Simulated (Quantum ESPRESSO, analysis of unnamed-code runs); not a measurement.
# Vibrations at H_i in MgB2C2 (Pnnm) from displaced atoms (Quantum ESPRESSO), part 2 of 2

Aim: the highest vibrational modes at H_i in MgB2C2 (Pnnm), charge +1, from forces under small displacements. Model: a cell of 60 host atoms with 1 H put in.

Quantum ESPRESSO 7.5; Quantum ESPRESSO plane-wave DFT, PBEsol, GBRV 1.5 PBEsol potentials; relaxation and finite-displacement force constants of a defect supercell.

So far: The starting structure; Relaxation.

**2. Relaxation (continued)**

Level of this step: Quantum ESPRESSO plane-wave DFT, PBEsol, GBRV 1.5 PBEsol potentials; relaxation of all atoms of a defect supercell at fixed charge in a uniform background (Quantum ESPRESSO).

Step by step (22 of 43):

```
step  energy less that of the first step (eV)
   0                                   0.0000
   2                                  -0.5015
   4                                  -0.5969
   6                                  -0.7320
   8                                  -0.9548
  10                                  -1.0713
  12                                  -1.1862
  14                                  -1.4182
  16                                  -1.6909
  18                                  -1.9209
  20                                  -2.0277
  22                                  -2.0696
  24                                  -2.0856
  26                                  -2.0945
  28                                  -2.0992
  30                                  -2.1017
  32                                  -2.1036
  34                                  -2.1047
  36                                  -2.1055
  38                                  -2.1060
  40                                  -2.1064
  42                                  -2.1066
```

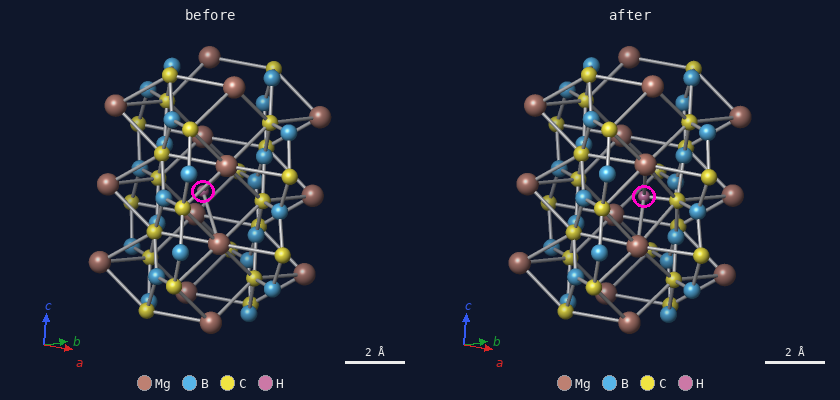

Before and after: the atoms that start within 5 Å of the centre. H61, which moves most, is ringed if it is among them.

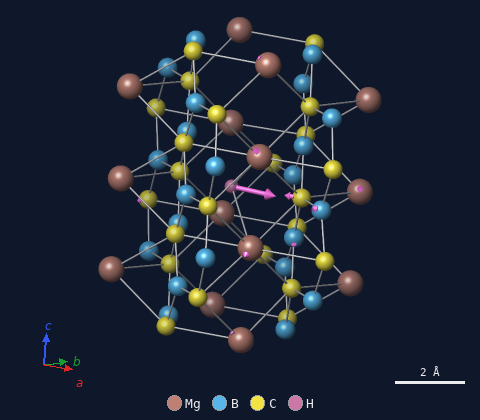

Displacements in the relaxation near the centre, exaggerated; the longest in the cell stands for 0.83 Å.

The atoms that moved most (Å):

```
atom      dx      dy      dz  length
 H61   0.498   0.662  -0.020   0.829
 C13  -0.050  -0.175   0.007   0.182
Mg23   0.080  -0.052   0.071   0.119
 Mg3   0.093  -0.055  -0.046   0.117
  B7   0.057  -0.079   0.026   0.101
 Mg1  -0.085   0.017   0.003   0.087
 C17   0.004  -0.069  -0.012   0.070
 B10  -0.021   0.009  -0.048   0.053
```

From the first step to the last the energy fell by 2.107 eV, and the largest move was 0.83 Å (H61).

**3. Displaced atoms**

Forces at +u and −u give one row of force constants by a central difference; the threshold is tighter, since small differences of forces are read.

4 atoms, the light atom and those nearest to it (B10, C13, B30 and H61) are moved by ±0.015 Å along x, y and z, one at a time: 24 runs. The first:

pw.in

```
&CONTROL
  calculation = 'scf'
  prefix = 'pwscf'
  outdir = './tmp'
  pseudo_dir = './pseudo'
  tprnfor = .true.
  disk_io = 'low'
/
&SYSTEM
  ibrav = 0
  nat = 61
  ntyp = 4
  ecutwfc = 45
  ecutrho = 360
  nbnd = 152
  occupations = 'smearing'
  smearing = 'fd'
  degauss = 0.00073499
  tot_charge = 1
  nosym = .true.
/
&ELECTRONS
  conv_thr = 1d-09
  electron_maxstep = 100
  mixing_beta = 0.5
  startingpot = 'file'
  startingwfc = 'file'
/
ATOMIC_SPECIES
Mg    24.3050 mg_pbesol_v1.4.uspp.F.UPF
B     10.8100 b_pbesol_v1.4.uspp.F.UPF
C     12.0110 c_pbesol_v1.2.uspp.F.UPF
H      1.0080 h_pbesol_v1.4.uspp.F.UPF
CELL_PARAMETERS angstrom
   4.6182977148    7.1651870480    0.0000000000
  -4.6182977148    7.1651870480    0.0000000000
   0.0000000000    0.0000000000    8.2976533001
ATOMIC_POSITIONS angstrom
Mg    -2.3938600387    3.6045661865    1.3818295805
Mg     2.2680864524    3.5897395614    1.3819739368
[... 3 atom lines left out ...]
B     -0.5617042083   12.3942643989    1.3820257236
[... 5 atom lines left out ...]
B      1.7444551736    5.5172659182   -0.0030313063
C     -1.0442923043    1.4216276878    1.3813065058
[... 1 atom line left out ...]
C      0.9804721195    5.6010492661    1.3817362324
[... 16 atom lines left out ...]
B      1.7441657885    5.5170150198    2.7666303460
[... 28 atom lines left out ...]
H      3.1939201917    7.4931852920    1.3812940117
K_POINTS gamma
```

Command:

```bash
> OMP_NUM_THREADS=1 mpirun -n 4 pw.x -in pw.in > pw.out
```

The log of the run:

```text
[shortened: banners, details of potentials and solvers, and blank lines are left out]
[banner, memory and clock lines left out]
     gamma-point specific algorithms are used
     one sub-group per band group will be used
     bravais-lattice index     =            0
     lattice parameter (alat)  =      16.1091  a.u.
     unit-cell volume          =    3705.8799 (a.u.)^3
     number of atoms/cell      =           61
     number of atomic types    =            4
     number of electrons       =       288.00
     number of Kohn-Sham states=          152
     kinetic-energy cutoff     =      45.0000  Ry
     charge density cutoff     =     360.0000  Ry
     scf convergence threshold =      1.0E-09
     mixing beta               =       0.5000
     number of iterations used =            8  plain     mixing
     Exchange-correlation= SLA  PW   PSX  PSC
                           (   1   4  10   8   0   0   0)
     crystal axes: (cart. coord. in units of alat)
[...]
The initial density is read from file :
     ./tmp/pwscf.save/charge-density
     Self-consistent Calculation
     iteration #  1     ecut=    45.00 Ry     beta= 0.50
     total energy              =   -1931.77324156 Ry
     estimated scf accuracy    <       0.00320117 Ry
     iteration #  2     ecut=    45.00 Ry     beta= 0.50
[...]
total energy              =   -1931.77436382 Ry
     estimated scf accuracy    <          1.3E-09 Ry
     iteration # 10     ecut=    45.00 Ry     beta= 0.50
[...]
k = 0.0000 0.0000 0.0000 (  9424 PWs)   bands (ev):
   -66.9684 -66.9640 -66.9361 -66.8341 -66.8103 -66.7875 -66.7838 -66.7622
[...]
the Fermi energy is     8.6088 ev
!    total energy              =   -1931.77436382 Ry
     estimated scf accuracy    <          3.1E-10 Ry
[...]
convergence has been achieved in  10 iterations
     Forces acting on atoms (cartesian axes, Ry/au):
     atom    1 type  1   force =    -0.00056648   -0.00030536   -0.00035187
[...]
Total force =     0.021576     Total SCF correction =     0.000056
```

Force on H61 when it is itself moved (eV/Å):

```
move       Fx       Fy       Fz
  −x   0.0728   0.0865   0.0009
  +x  -0.0723  -0.0960   0.0009
  −y   0.0856   0.2726   0.0009
  +y  -0.0975  -0.3080   0.0009
  −z  -0.0005  -0.0028   0.0406
  +z  -0.0005  -0.0028  -0.0388
```

**4. The modes**

The force constants among the moved atoms are symmetrised, corrected on the diagonal by the sum over all atoms, weighted by the masses and diagonalised.

Frequencies (cm⁻¹): 351, 538, 625, 638, 680, 827, 864, 934, 937, 1009, 1035, 2500.

The highest, neighbours within 1.3 cm⁻¹ together:

```
mode (cm⁻¹)  modes    mostly on  share
       2500      1          H61   0.93
       1035      1  C13 and 2 B   0.87
       1009      1    2 B atoms   0.77
        937      1    2 B atoms   0.79
        934      1    2 B atoms   0.89
        864      1          H61   0.71
        827      1          H61   0.52
        680      1          C13   0.65
```

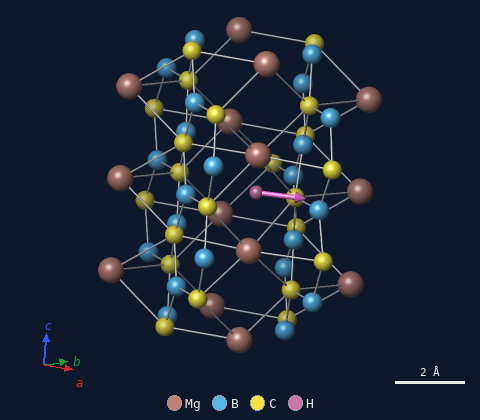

Displacements in the mode at 2500 cm⁻¹; arrows are exaggerated.

With one mass changed (modes that lie mostly on that atom and can be followed):

```
atom  new mass (u)  mode (cm⁻¹)  with the new mass (cm⁻¹)  old over new
 H61         2.014         2500                      1832         1.364
```

**5. What came out**

```
atoms displaced      : 4
highest modes        : 2500, 1035, 1009, 937 cm⁻¹
highest mode lies on : H61, share 0.93
```

The highest mode lies at 2500 cm⁻¹, with a share of 0.93 on H61. In the relaxed cell the nearest neighbours of H61 are C13 at 1.16 Å, B10 at 1.98 Å and B30 at 1.98 Å. A mass of 2.01 u on H61 moves the 2500 cm⁻¹ mode to 1832 cm⁻¹, a ratio of 1.364 against 1.414 for the atom alone on a fixed wall. The host's spectrum isn't part of this session; modes inside it are discrete here only because the other atoms are held. Limits: harmonic modes at zero temperature, one cell at the zone centre, and PBEsol's own bond lengths, which move frequencies by a few per cent; hydrogen in a bridge or a short hydrogen bond is strongly anharmonic, and modes on the outer displaced atoms depend on the cut.

[Logs are printed without paths, hosts, clocks, repeated set-up lines and the standing remarks that a program may print on its own settings, such as how far it seeks lower states.]

[Hosts, paths, dates, database ids (printed as entryN), source tags and the programs' standing remarks are cut or masked in the printed files.]
